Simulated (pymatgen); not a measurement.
# X-ray powder lines of Ni₂Si

Ni₂Si is orthorhombic, space group Pnma (No. 62). The X-ray powder pattern was calculated from the crystal structure from 10° to 80° for Co Kα radiation (1.7903 Å) (kinematic theory, neutral, spherical atoms, B factors of 1.4 to 1.8 Å²). Lines under 1 % of the strongest are left out.

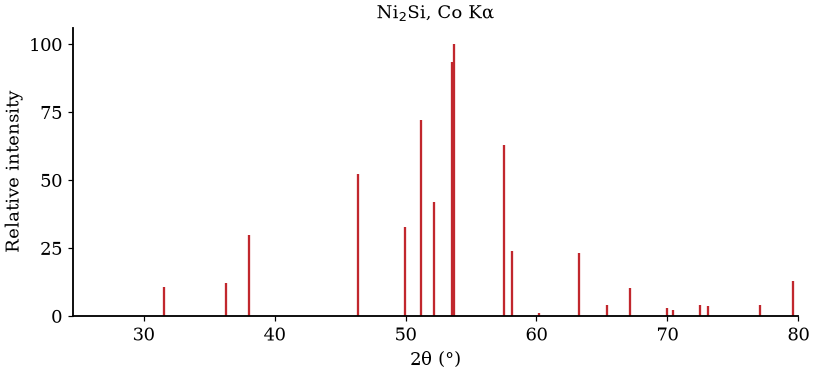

**Where would the line at 51.19° stand with Cu Kα radiation (1.54184 Å)?** The spacing stays at 2.072 Å, so sin θ = 1.54184 / (2 × 2.072) = 0.3721 and 2θ = 43.7°.

**Which spacing of lattice planes gives the strongest line?** d = λ / (2 sin θ) = 1.7903 / (2 × sin 26.840°) = 1.983 Å; the planes are (013).

The run (pymatgen, X-ray powder pattern, SiNi2) took 2.3 s on 1 thread of Arm Neoverse N1, shared host.
